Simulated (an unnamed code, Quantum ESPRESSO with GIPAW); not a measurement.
# ¹⁷O MAS NMR of SiO₂ at two fields

SiO₂ (space group I4̄m2, No. 119). The magnetic shielding tensors come from a GIPAW calculation (PBEsol, Quantum ESPRESSO), after the atoms had been relaxed in the given cell. The field gradients at the nuclei come from a PBEsol calculation by the unnamed code on the same atoms. ¹⁷O has spin 5/2. Drawn is its central transition under fast spinning, to second order in the quadrupolar coupling, with 1.6 ppm of broadening; dotted lines mark the isotropic shifts.

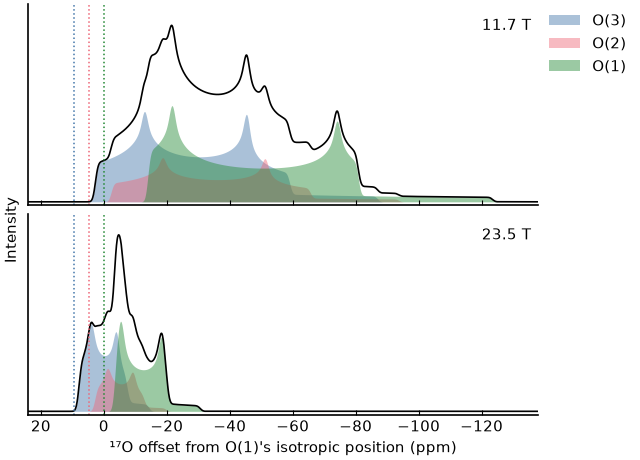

| site | neighbours | atoms in the computed cell | offset (ppm) | C_Q (MHz) | η |
| --- | --- | --- | --- | --- | --- |
| O(3) | the bridge Si–O–Si (angle 131°) | 4 | 9.6 | 5.38 | 0.29 |
| O(2) | the bridge Si–O–Si (angle 131°) | 2 | 4.6 | 5.43 | 0.30 |
| O(1) | the bridge Si–O–Si (angle 153°) | 4 | 0.0 | 6.12 | 0.11 |

The steps and horns of the line aren't separate sites; they belong to crystallites turned differently against the field. In silica, couplings of ¹⁷O computed this way come out about a tenth above measured ones. The second-order effect pulls the line to the right of its isotropic position, the centre of gravity of O(1) by 49.5 ppm at 11.7 T and by 12.3 ppm at 23.5 T. In ppm it falls with the square of the field, so the width shrinks by the same factor, 4.0. This is not the usual form of SiO₂, which has the space group P3₁21.

Measured cost of this study's runs, whether or not they are used above (PBEsol, SiO2, 15 atoms), on shared hosts:

| program | run | k-mesh | cutoff | hardware | wall time |
| --- | --- | --- | --- | --- | --- |
| unnamed code | SCF and fields at the nuclei | 4×4×4 | 420 eV | 4 threads of Arm Neoverse V1 | 5.6 s |

Each time is that of one step. Some steps read the files of earlier runs, which need not all be listed here.

[This study's Quantum ESPRESSO runs used a patched development version (8.0dev).]
